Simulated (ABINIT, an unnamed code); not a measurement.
## A GW chain in ABINIT: KCl (Pm-3m)

How does a plane-wave GW calculation on KCl (Pm-3m) run from the first input to the gap?

Program: ABINIT 10.8.3. Level of theory: LDA and many-body steps on it, plane waves. Results are calculated unless marked as measured.

## (1) The starting structure

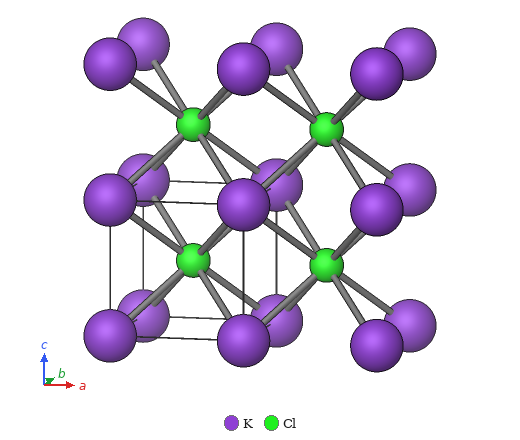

The cell as given, slightly off an axis (potassium purple, chlorine green). 2×1×2 cells are drawn. Some periodic images of atoms are drawn too.

The cell and positions are those that the Materials Project relaxed with its own functionals (PBE, PBE+U or r2SCAN), kept fixed. This is not the form that KCl usually takes at ambient conditions.

## (2) Ground state

This step: ABINIT 10.8.3; DFT, LDA, plane waves, norm-conserving pseudopotentials.

The ground-state density comes first.

run.abi reads:

```
acell 3*1.0 Angstrom
rprim 
  3.839196000000 0.000000000000 0.000000000000
  0.000000000000 3.839196000000 0.000000000000
  0.000000000000 0.000000000000 3.839196000000
ntypat 2
znucl 19 17
natom 2
typat 1 2
xred 
  0.000000000000 0.000000000000 0.000000000000
  0.500000000000 0.500000000000 0.500000000000
pp_dirpath "pseudos"
pseudos "K.upf, Cl.upf"
ecut 32
ngkpt 6 6 6
nshiftk 1
shiftk 0 0 0
kptopt 1
chksymbreak 0
nband 13
occopt 1
tolvrs 1e-10
nstep 60
prtwf 0
optforces 0
optstress 0
indata_prefix "in"
outdata_prefix "out"
tmpdata_prefix "tmp"
```

Run with:

```bash
$ OMP_NUM_THREADS=1 mpirun -n 4 abinit run.abi > log
```

Numbers of over 12 decimals in the logs are rounded to 6 here.

The log of the run:

```text
.Version 10.8.3 of ABINIT. v10.8.2 released Aug 2026.

 Symmetries : space group Pm -3 m (#221); Bravais cP (primitive cubic)
================================================================================
 Values of the parameters that define the memory need of the present run
     intxc =       0    ionmov =       0      iscf =       7    lmnmax =       6
     lnmax =       6     mgfft =      40  mpssoang =       3    mqgrid =    3001
     natom =       2  nloc_mem =       1    nspden =       1   nspinor =       1
    nsppol =       1      nsym =      48    n1xccc =    2501    ntypat =       2
    occopt =       1   xclevel =       1
-    mband =          13        mffmem =           1         mkmem =           5
       mpw =        3328          nfft =       64000          nkpt =          20
================================================================================
  Rough estimation (10% accuracy) of disk space for files :
================================================================================

--------------------------------------------------------------------------------
------------- Echo of variables that govern the present computation ------------
--------------------------------------------------------------------------------
 -outvars: echo values of preprocessed input variables --------
            acell      1.8897261259E+00  1.8897261259E+00  1.8897261259E+00 Bohr

      chksymbreak           0
             ecut      3.20000000E+01 Hartree
-          fftalg         312

              ixc       -1012
              kpt      0.00000000E+00  0.00000000E+00  0.00000000E+00
                       1.66666667E-01  0.00000000E+00  0.00000000E+00
                       3.33333333E-01  0.00000000E+00  0.00000000E+00
                       5.00000000E-01  0.00000000E+00  0.00000000E+00
                       1.66666667E-01  1.66666667E-01  0.00000000E+00
                       3.33333333E-01  1.66666667E-01  0.00000000E+00
                       5.00000000E-01  1.66666667E-01  0.00000000E+00
                       3.33333333E-01  3.33333333E-01  0.00000000E+00
                       5.00000000E-01  3.33333333E-01  0.00000000E+00
   [... 9 further rows ...]
                       5.00000000E-01  5.00000000E-01  3.33333333E-01
                       5.00000000E-01  5.00000000E-01  5.00000000E-01
         kptrlatt        6    0    0      0    6    0      0    0    6
          kptrlen      4.35301739E+01
P           mkmem           5
            natom           2
            nband          13
            ngfft          40      40      40
             nkpt          20
            nstep          60
             nsym          48
           ntypat           2
              occ      2.000000  2.000000  2.000000  2.000000  2.000000  2.000000
                       2.000000  2.000000  0.000000  0.000000  0.000000  0.000000
                       0.000000
        optforces           0
        optstress           0
            prtwf           0
            rprim      3.8391960000E+00  0.0000000000E+00  0.0000000000E+00
[...]
spgroup         221

           tolvrs      1.00000000E-10

             xred      0.0000000000E+00  0.0000000000E+00  0.0000000000E+00
[...]
znucl       19.00000   17.00000

================================================================================

 chkinp: Checking input parameters for consistency.

================================================================================
== DATASET  1 ==================================================================
-   mpi_nproc: 4, omp_nthreads: 1 (-1 if OMP is not activated)

--- !DatasetInfo
iteration_state: {dtset: 1, }
dimensions: {natom: 2, nkpt: 20, mband: 13, nsppol: 1, nspinor: 1, nspden: 1, mpw: 3328, }
cutoff_energies: {ecut:  32.0, pawecutdg:  -1.0, }
electrons: {nelect:   1.60000000E+01, charge:   0.00000000E+00, occopt:   1.00000000E+00, tsmear:   1.00000000E-02, }

 Real(R)+Recip(G) space primitive vectors, cartesian coordinates (Bohr,Bohr^-1):
 R(1)=  7.2550290  0.0000000  0.0000000  G(1)=  0.1378354  0.0000000  0.0000000
 R(2)=  0.0000000  7.2550290  0.0000000  G(2)=  0.0000000  0.1378354  0.0000000
 R(3)=  0.0000000  0.0000000  7.2550290  G(3)=  0.0000000  0.0000000  0.1378354
 Unit cell volume ucvol=  3.8187168E+02 bohr^3
 Angles (23,13,12)=  9.00000000E+01  9.00000000E+01  9.00000000E+01 degrees

 getcut: wavevector=  0.0000  0.0000  0.0000  ngfft=  40  40  40
         ecut(hartree)=     32.000   => boxcut(ratio)=   2.16511

--- Pseudopotential description ------------------------------------------------
- K Generated using ONCVPSP code by D. R. Hamann
- 19.00000   9.00000  180309                  znucl, zion, pspdat
12 -1012 2 -1 2170                            pspcod,pspxc,lmax,lloc,mmax
     nproj     2     2     2
  pspatm : epsatm=    8.21740868
         --- l  ekb(1:nproj) -->
[...]
pspatm: atomic psp has been read  and splines computed

- Cl Generated using ONCVPSP code by D. R. Hamann
- 17.00000   7.00000  180309                  znucl, zion, pspdat
12 -1012 2 -1 1016                            pspcod,pspxc,lmax,lloc,mmax
     nproj     2     2     2
  pspatm : epsatm=    8.88507506
         --- l  ekb(1:nproj) -->
[...]
2   -2.920207   -0.831515
 pspatm: atomic psp has been read  and splines computed

   2.73639740E+02                                ecore*ucvol(ha*bohr**3)
--------------------------------------------------------------------------------

_setup2: Arith. and geom. avg. npw (full set) are    3301.514    3301.483

================================================================================

--- !BeginCycle
iteration_state: {dtset: 1, }
solver: {iscf: 7, nstep: 60, nline: 4, wfoptalg: 0, }
tolerances: {tolvrs: 1.00E-10, }

     iter   Etot(hartree)      deltaE(h)  residm     vres2
 ETOT  1  -46.435594694202    -4.644E+01 5.060E-02 1.031E+02
 ETOT  2  -46.459385487585    -2.379E-02 4.503E-03 4.712E+00
 ETOT  3  -46.460545037067    -1.160E-03 2.289E-03 1.244E+00
 ETOT  4  -46.460658283825    -1.132E-04 1.527E-03 7.786E-03
 ETOT  5  -46.460658688442    -4.046E-07 1.568E-03 4.558E-05
 ETOT  6  -46.460658691367    -2.925E-09 1.418E-03 5.375E-07
 ETOT  7  -46.460658691436    -6.913E-11 1.142E-03 1.012E-08
 ETOT  8  -46.460658691437    -1.428E-12 7.525E-04 1.082E-09
 ETOT  9  -46.460658691437    -2.771E-13 5.037E-04 9.001E-12

 At SCF step    9       vres2   =  9.00E-12 < tolvrs=  1.00E-10 =>converged.

--- !ResultsGS
iteration_state: {dtset: 1, }
comment   : Summary of ground state results
lattice_vectors:
- [  7.2550290,   0.0000000,   0.0000000, ]
- [  0.0000000,   7.2550290,   0.0000000, ]
- [  0.0000000,   0.0000000,   7.2550290, ]
lattice_lengths: [   7.25503,    7.25503,    7.25503, ]
lattice_angles: [ 90.000,  90.000,  90.000, ] # degrees, (23, 13, 12)
lattice_volume:   3.8187168E+02
convergence: {deltae: -2.771E-13, res2:  9.001E-12, residm:  5.037E-04, diffor:  0.000E+00, }
etotal    :  -4.64606587E+01
entropy   :   0.00000000E+00
fermie    :   2.60130862E-02
cartesian_stress_tensor: null
pressure_GPa: null
xred      :
- [  0.0000E+00,   0.0000E+00,   0.0000E+00,  K]
- [  5.0000E-01,   5.0000E-01,   5.0000E-01, Cl]
cartesian_forces: null
force_length_stats: {min: null, max: null, mean: null, }

 Integrated electronic density in atomic spheres:
 ------------------------------------------------
 Atom  Sphere_radius  Integrated_density
    1        2.00000          6.89099632
    2        2.00000          5.01833095
================================================================================

 ----iterations are completed or convergence reached----

 Mean square residual over all n,k,spin=   77.357E-07; max=  50.371E-05
 reduced coordinates (array xred) for    2 atoms
       0.000000000000      0.000000000000      0.000000000000
       0.500000000000      0.500000000000      0.500000000000
 rms dE/dt=  0.0000E+00; max dE/dt=  0.0000E+00; dE/dt below (all hartree)
    1       0.000000000000      0.000000000000      0.000000000000
    2       0.000000000000      0.000000000000      0.000000000000

 cartesian coordinates (angstrom) at end:
    1      0.000000     0.000000     0.000000
    2      1.919598     1.919598     1.919598
 length scales=  1.889726125908  1.889726125908  1.889726125908 bohr
              =  1.000000000000  1.000000000000  1.000000000000 angstroms
 prteigrs : about to open file out_EIG
 Fermi (or HOMO) energy (hartree) =   0.02601   Average Vxc (hartree)=  -0.32109
 Eigenvalues (hartree) for nkpt=  20  k points:
 kpt#   1, nband= 13, wtk=  0.00463, kpt=  0.0000  0.0000  0.0000 (reduced coord)
  -0.99284   -0.43363   -0.38930   -0.38930   -0.38930    0.01825    0.01825    0.01825
   0.18639    0.25542    0.25542    0.40877    0.40877
 prteigrs : prtvol=0 or 1, do not print more k-points.

--- !EnergyTerms
iteration_state     : {dtset: 1, }
comment             : Components of total free energy in Hartree
kinetic             :  1.58091470027538E+01
hartree             :  8.71835385461227E+00
xc                  : -1.06968220018797E+01
Ewald energy        : -3.23839233180863E+01
psp_core            :  7.16575100630617E-01
local_psp           : -3.51720662358452E+01
non_local_psp       :  6.54807690637701E+00
total_energy        : -4.64606586914374E+01
total_energy_eV     : -1.26425892889540E+03
band_energy         : -5.21785848731958E+00

== END DATASET(S) ==============================================================
================================================================================

 -outvars: echo values of variables after computation  --------
           etotal     -4.6460658691E+01
            nband          13
             nkpt          20
          spgroup         221
 [... the other variables as echoed above ...]

 Calculation completed.
```

It took 8.5 s on 4 MPI ranks of Arm Neoverse V1, shared host; peak memory 0.29 GiB; 34 s of CPU time.

Numbers from this step:

* total energy: -1264.2589 eV
* gap: 4.364 eV
* k of the valence top: 0.5, 0.5, 0
* k of the conduction bottom: 0, 0, 0
* least direct gap: 4.575 eV

The gap is indirect, with the least direct gap 0.21 eV higher.

## (3) Bands along the symmetry lines

The cheap functional maps the bands first; the places of the edges decide which points the dearer methods must see.

run.abi reads:

```
acell 3*1.0 Angstrom
rprim 
  3.839196000000 0.000000000000 0.000000000000
  0.000000000000 3.839196000000 0.000000000000
  0.000000000000 0.000000000000 3.839196000000
ntypat 2
znucl 19 17
natom 2
typat 1 2
xred 
  0.000000000000 0.000000000000 0.000000000000
  0.500000000000 0.500000000000 0.500000000000
pp_dirpath "pseudos"
pseudos "K.upf, Cl.upf"
ecut 32
iscf -2
irdden 1
kptopt 0
nkpt 50
kpt 
  0.00000000 0.00000000 0.00000000
  0.00000000 0.06250000 0.00000000
  0.00000000 0.12500000 0.00000000
  0.00000000 0.18750000 0.00000000
  0.00000000 0.25000000 0.00000000
  0.00000000 0.31250000 0.00000000
  0.00000000 0.37500000 0.00000000
  0.00000000 0.43750000 0.00000000
  0.00000000 0.50000000 0.00000000
  0.06250000 0.50000000 0.00000000
  0.12500000 0.50000000 0.00000000
  0.18750000 0.50000000 0.00000000
  0.25000000 0.50000000 0.00000000
  0.31250000 0.50000000 0.00000000
  0.37500000 0.50000000 0.00000000
  0.43750000 0.50000000 0.00000000
  0.50000000 0.50000000 0.00000000
  0.43750000 0.43750000 0.00000000
  0.37500000 0.37500000 0.00000000
  0.31250000 0.31250000 0.00000000
  0.25000000 0.25000000 0.00000000
  0.18750000 0.18750000 0.00000000
  0.12500000 0.12500000 0.00000000
  0.06250000 0.06250000 0.00000000
  0.00000000 0.00000000 0.00000000
  0.06250000 0.06250000 0.06250000
  0.12500000 0.12500000 0.12500000
  0.18750000 0.18750000 0.18750000
  0.25000000 0.25000000 0.25000000
  0.31250000 0.31250000 0.31250000
  0.37500000 0.37500000 0.37500000
  0.43750000 0.43750000 0.43750000
  0.50000000 0.50000000 0.50000000
  0.43750000 0.50000000 0.43750000
  0.37500000 0.50000000 0.37500000
  0.31250000 0.50000000 0.31250000
  0.25000000 0.50000000 0.25000000
  0.18750000 0.50000000 0.18750000
  0.12500000 0.50000000 0.12500000
  0.06250000 0.50000000 0.06250000
  0.00000000 0.50000000 0.00000000
  0.50000000 0.50000000 0.50000000
  0.50000000 0.50000000 0.43750000
  0.50000000 0.50000000 0.37500000
  0.50000000 0.50000000 0.31250000
  0.50000000 0.50000000 0.25000000
  0.50000000 0.50000000 0.18750000
  0.50000000 0.50000000 0.12500000
  0.50000000 0.50000000 0.06250000
  0.50000000 0.50000000 0.00000000
istwfk *1
nband 15
nbdbuf 2
tolwfr 1e-08
nstep 40
prtwf 0
prtvol 0
indata_prefix "in"
outdata_prefix "out"
tmpdata_prefix "tmp"
```

The log of the run:

```text
.Version 10.8.3 of ABINIT. v10.8.2 released Aug 2026.

 Symmetries : space group Pm -3 m (#221); Bravais cP (primitive cubic)
[... echo of the input left out ...]
== DATASET  1 ==================================================================
-   mpi_nproc: 4, omp_nthreads: 1 (-1 if OMP is not activated)

--- !DatasetInfo
iteration_state: {dtset: 1, }
dimensions: {natom: 2, nkpt: 50, mband: 15, nsppol: 1, nspinor: 1, nspden: 1, mpw: 3362, }
cutoff_energies: {ecut:  32.0, pawecutdg:  -1.0, }
electrons: {nelect:   1.60000000E+01, charge:   0.00000000E+00, occopt:   1.00000000E+00, tsmear:   1.00000000E-02, }

 Real(R)+Recip(G) space primitive vectors, cartesian coordinates (Bohr,Bohr^-1):
 R(1)=  7.2550290  0.0000000  0.0000000  G(1)=  0.1378354  0.0000000  0.0000000
 R(2)=  0.0000000  7.2550290  0.0000000  G(2)=  0.0000000  0.1378354  0.0000000
 R(3)=  0.0000000  0.0000000  7.2550290  G(3)=  0.0000000  0.0000000  0.1378354
 Unit cell volume ucvol=  3.8187168E+02 bohr^3
 Angles (23,13,12)=  9.00000000E+01  9.00000000E+01  9.00000000E+01 degrees

 getcut: wavevector=  0.0000  0.0000  0.0000  ngfft=  40  40  40
         ecut(hartree)=     32.000   => boxcut(ratio)=   2.16511

--- Pseudopotential description ------------------------------------------------
- K Generated using ONCVPSP code by D. R. Hamann
- 19.00000   9.00000  180309                  znucl, zion, pspdat
12 -1012 2 -1 2170                            pspcod,pspxc,lmax,lloc,mmax
     nproj     2     2     2
  pspatm : epsatm=    8.21740868
         --- l  ekb(1:nproj) -->
             0   10.940065    0.829722
             1    4.437415    0.568178
             2   -3.386874   -1.066382
 pspatm: atomic psp has been read  and splines computed

- Cl Generated using ONCVPSP code by D. R. Hamann
- 17.00000   7.00000  180309                  znucl, zion, pspdat
12 -1012 2 -1 1016                            pspcod,pspxc,lmax,lloc,mmax
     nproj     2     2     2
  pspatm : epsatm=    8.88507506
         --- l  ekb(1:nproj) -->
[...]
pspatm: atomic psp has been read  and splines computed

--------------------------------------------------------------------------------

================================================================================
 prteigrs : about to open file out_EIG
 Non-SCF case, kpt    1 (  0.00000  0.00000  0.00000), residuals and eigenvalues=
  4.85E-09  6.34E-09  4.28E-09  5.18E-09  6.34E-09  1.88E-09  4.35E-09  6.95E-09
  5.13E-09  3.24E-09  7.18E-09  5.37E-09  9.35E-09  1.16E-07  5.96E-08
 -9.9284E-01 -4.3363E-01 -3.8930E-01 -3.8930E-01 -3.8930E-01  1.8248E-02
  1.8248E-02  1.8248E-02  1.8639E-01  2.5542E-01  2.5542E-01  4.0877E-01
[...]
Non-SCF case, kpt    2 (  0.00000  0.06250  0.00000), residuals and eigenvalues=
  8.67E-09  8.73E-09  2.09E-09  9.53E-09  5.72E-09  9.88E-09  1.44E-09  4.10E-09
[...]
2.70E-09  1.66E-09  2.74E-09  4.09E-09  7.22E-09  7.75E-09  3.98E-09  6.90E-09
  6.52E-09  7.48E-09  8.41E-09  7.05E-10  2.71E-09  3.94E-09  2.61E-06
[...]
Non-SCF case, kpt   49 (  0.50000  0.50000  0.06250), residuals and eigenvalues=
[...]
Non-SCF case, kpt   50 (  0.50000  0.50000  0.00000), residuals and eigenvalues=
[...]
-9.9137E-01 -4.2364E-01 -3.9806E-01 -3.9806E-01 -3.8716E-01 -1.9373E-02
 -1.9373E-02  2.6013E-02  2.3942E-01  2.8218E-01  3.4513E-01  3.4513E-01
[...]
--- !ResultsGS
iteration_state: {dtset: 1, }
comment   : Summary of ground state results
lattice_vectors:
- [  7.2550290,   0.0000000,   0.0000000, ]
- [  0.0000000,   7.2550290,   0.0000000, ]
- [  0.0000000,   0.0000000,   7.2550290, ]
lattice_lengths: [   7.25503,    7.25503,    7.25503, ]
lattice_angles: [ 90.000,  90.000,  90.000, ] # degrees, (23, 13, 12)
lattice_volume:   3.8187168E+02
convergence: {deltae:  0.000E+00, res2:  0.000E+00, residm:  9.992E-09, diffor:  0.000E+00, }
etotal    :  -4.64606587E+01
entropy   :   0.00000000E+00
fermie    :   2.60130862E-02
cartesian_stress_tensor: null
pressure_GPa: null
xred      :
- [  0.0000E+00,   0.0000E+00,   0.0000E+00,  K]
- [  5.0000E-01,   5.0000E-01,   5.0000E-01, Cl]
cartesian_forces: null
force_length_stats: {min: null, max: null, mean: null, }

 Integrated electronic density in atomic spheres:
 ------------------------------------------------
 Atom  Sphere_radius  Integrated_density
[...]
================================================================================

 ----iterations are completed or convergence reached----

 Mean square residual over all n,k,spin=   57.762E-10; max=  99.924E-10
 reduced coordinates (array xred) for    2 atoms
       0.000000000000      0.000000000000      0.000000000000
       0.500000000000      0.500000000000      0.500000000000

 cartesian coordinates (angstrom) at end:
    1      0.000000     0.000000     0.000000
    2      1.919598     1.919598     1.919598
 length scales=  1.889726125908  1.889726125908  1.889726125908 bohr
              =  1.000000000000  1.000000000000  1.000000000000 angstroms
 prteigrs : about to open file out_EIG
 Eigenvalues (hartree) for nkpt=  50  k points:
 kpt#   1, nband= 15, wtk=  1.00000, kpt=  0.0000  0.0000  0.0000 (reduced coord)
[...]
kpt#   2, nband= 15, wtk=  1.00000, kpt=  0.0000  0.0625  0.0000 (reduced coord)
[...]
kpt#   3, nband= 15, wtk=  1.00000, kpt=  0.0000  0.1250  0.0000 (reduced coord)
[...]
kpt#  49, nband= 15, wtk=  1.00000, kpt=  0.5000  0.5000  0.0625 (reduced coord)
  -0.99135   -0.42345   -0.39798   -0.39798   -0.38751   -0.01955   -0.01955    0.02361
   0.24198    0.28624    0.34441    0.34441    0.42465    0.42465    0.46385
 kpt#  50, nband= 15, wtk=  1.00000, kpt=  0.5000  0.5000  0.0000 (reduced coord)
  -0.99137   -0.42364   -0.39806   -0.39806   -0.38716   -0.01937   -0.01937    0.02601
   0.23942    0.28218    0.34513    0.34513    0.42653    0.42654    0.46371

== END DATASET(S) ==============================================================
================================================================================

 -outvars: echo values of variables after computation  --------
            nband          15
             nkpt          50
          spgroup         221
 [... the other variables as echoed above ...]

 Calculation completed.
```

Wall time 14 s (4 MPI ranks); peak memory 0.28 GiB; 55 s of CPU time.

This step gave:

* gap: 4.364 eV
* k of the valence top: 0.5, 0.5, 0
* k of the conduction bottom: 0, 0, 0
* least direct gap: 4.575 eV

The gap is 4.364 eV, as in the run before at this level.

The electronic bands at the labelled points (eV, zero at the top of the highest filled band; v1 is the highest filled band, c1 the lowest empty one):

| point | v4 | v3 | v2 | v1 | c1 | c2 | c3 | c4 |
| --- | --- | --- | --- | --- | --- | --- | --- | --- |
| Γ | -11.30 | -0.21 | -0.21 | -0.21 | 4.36 | 6.24 | 6.24 | 10.42 |
| X | -11.16 | -1.85 | -0.22 | -0.22 | 7.30 | 7.61 | 7.90 | 9.78 |
| M | -11.24 | -1.23 | -1.23 | 0.00 | 5.81 | 6.97 | 8.68 | 8.68 |
| Γ | -11.30 | -0.21 | -0.21 | -0.21 | 4.36 | 6.24 | 6.24 | 10.42 |
| R | -11.48 | -1.37 | -1.37 | -1.37 | 8.41 | 8.41 | 8.41 | 9.64 |
| X | -11.16 | -1.85 | -0.22 | -0.22 | 7.30 | 7.61 | 7.90 | 9.78 |
| jump to R | -11.48 | -1.37 | -1.37 | -1.37 | 8.41 | 8.41 | 8.41 | 9.64 |
| M | -11.24 | -1.23 | -1.23 | 0.00 | 5.81 | 6.97 | 8.68 | 8.68 |

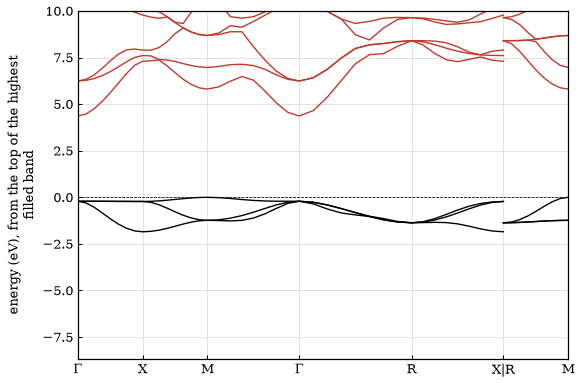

Electronic bands along the path; lines of filled and empty bands in two colours.

[end of part 1 of 2]

[Paths, hosts, dates, memory and timing lines, banners, echoed tables and standing remarks are left out of the program output.]

[Logs are printed without paths, hosts, clocks, repeated set-up lines and the standing remarks that a program may print on its own settings, such as how far it seeks lower states.]

[Runs of the session that timed out or met a known fault of the program may be left out.]

[Hosts, paths, dates, database ids (printed as entryN), source tags and the programs' standing remarks are cut or masked in the printed files.]

[G0W0 gaps are taken among the corrected bands and points alone; a level outside them can change the order at an edge.]

[Where the unnamed code stands beside ABINIT at settings called matched, ABINIT's density can come from a denser mesh and the files from another edition; pairs whose starting gaps differed by over 0.03 eV were left out, so agreement reads better than it is.]
